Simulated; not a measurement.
# Direct or indirect: WO2 sheet (P-6m2)

```xyz
3
Lattice="2.8341 0.0000 0.0000 1.4170 2.4544 0.0000 0.0000 0.0000 28.8793" Properties=species:S:1:pos:R:3 pbc="T T T"
W     1.4170    0.8181    9.5601
O     0.0000    0.0000   10.7959
O     0.0000    0.0000    8.3243
```

Method: PBE, independent particles, without spin-orbit coupling, line width 0.1 eV (Gaussian). The band structure gives a fundamental gap of 1.37 eV. The spectrum of vertical transitions near the edge:

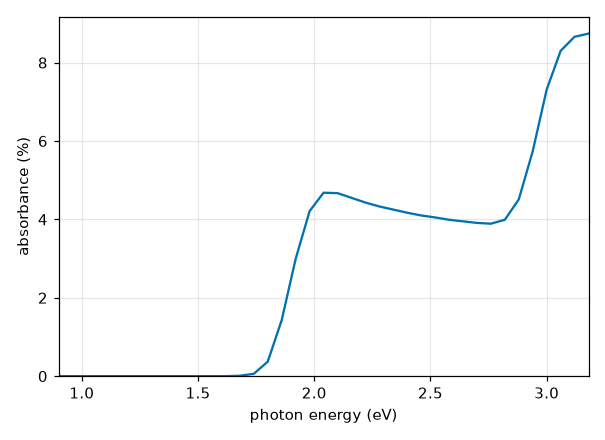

Question: Is the gap direct or indirect, and about where do vertical transitions set in?

Answer: Indirect, by the band path, whose least direct gap is 1.90 eV. The curves fit this: they stay near zero above 1.37 eV and rise only from about 1.9 eV, though a forbidden direct transition would look alike. Lines are broadened by 0.1 eV, which spreads the edge, and phonons, which would give weak absorption from the fundamental gap up, are left out.

Cells made by substitution are models, which may or may not match a known phase.

Wall times of the underlying runs (PBE, WO2, 3 atoms, cutoff 420 eV), all on 4 threads of Intel Xeon Platinum 8375C at 2.90GHz (Ice Lake), shared host:

| run | k-mesh | dense mesh | wall time |
| --- | --- | --- | --- |
| cell relaxation | 12×12×1 | – | 12 s |
| SCF and bands | 11×11×1 | – | 3.6 s |
| SCF and optical response | 11×11×1 | 21×21×1 | 18 s |

[Logs are printed without paths, hosts, clocks, repeated set-up lines and the standing remarks that a program may print on its own settings, such as how far it seeks lower states.]
